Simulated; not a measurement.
# A sum rule for AgBr

AgBr in the cubic space group Fm3̄m, with a = 5.740 Å. The program computed the response with PBE and spin–orbit coupling, for independent particles, on a mesh of 8 × 8 × 8 k-points, with Gaussian lines of 0.17 eV full width.

By the Kramers–Kronig relation, ε₂ at all energies fixes ε₁ at zero, which with the ions held still is ε∞.

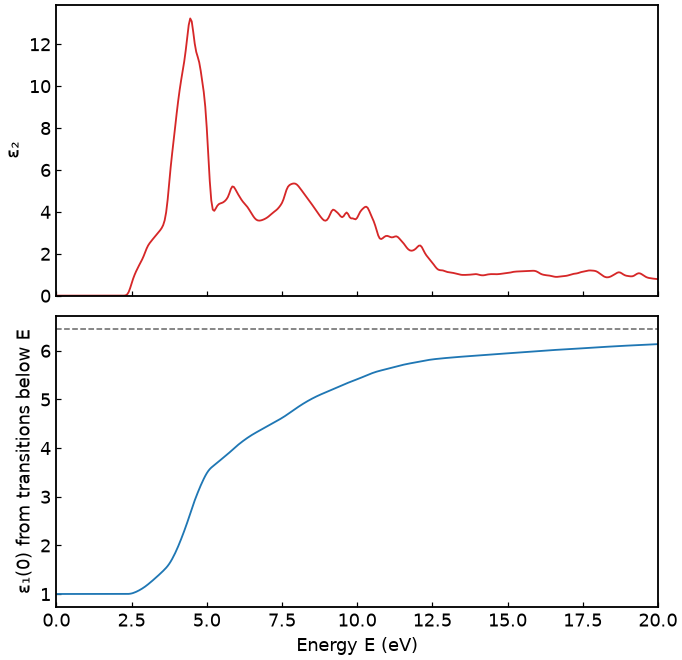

The lower curve adds up the transitions by ε₁(0) = 1 + (2/π) ∫ ε₂(E)/E dE, from zero to the energy on the axis. The dashed line marks where the run's own curve of ε₁ starts, 6.44. Half of what exceeds 1 is reached at 5.4 eV; transitions above 8 eV add 1.61. The integral ends at 6.13, so a small part comes from transitions beyond the plot. Weighted with E instead of 1/E, the same integral counts electrons: up to 20 eV it comes to 9.4 electrons for each AgBr.

Local fields, left out here, as a rule lower ε∞. Excitons are missing, so measured absorption is stronger near its onset. Since PBE tends to underestimate gaps, a measured ε∞ is probably lower.

Measured cost: 24 s on 4 threads of Intel Xeon Platinum 8375C at 2.90GHz (Ice Lake), shared host (SCF and optical response, PBE, spin-orbit, AgBr, 2 atoms, k-mesh 7×7×7, cutoff 420 eV, dense mesh 8×8×8).
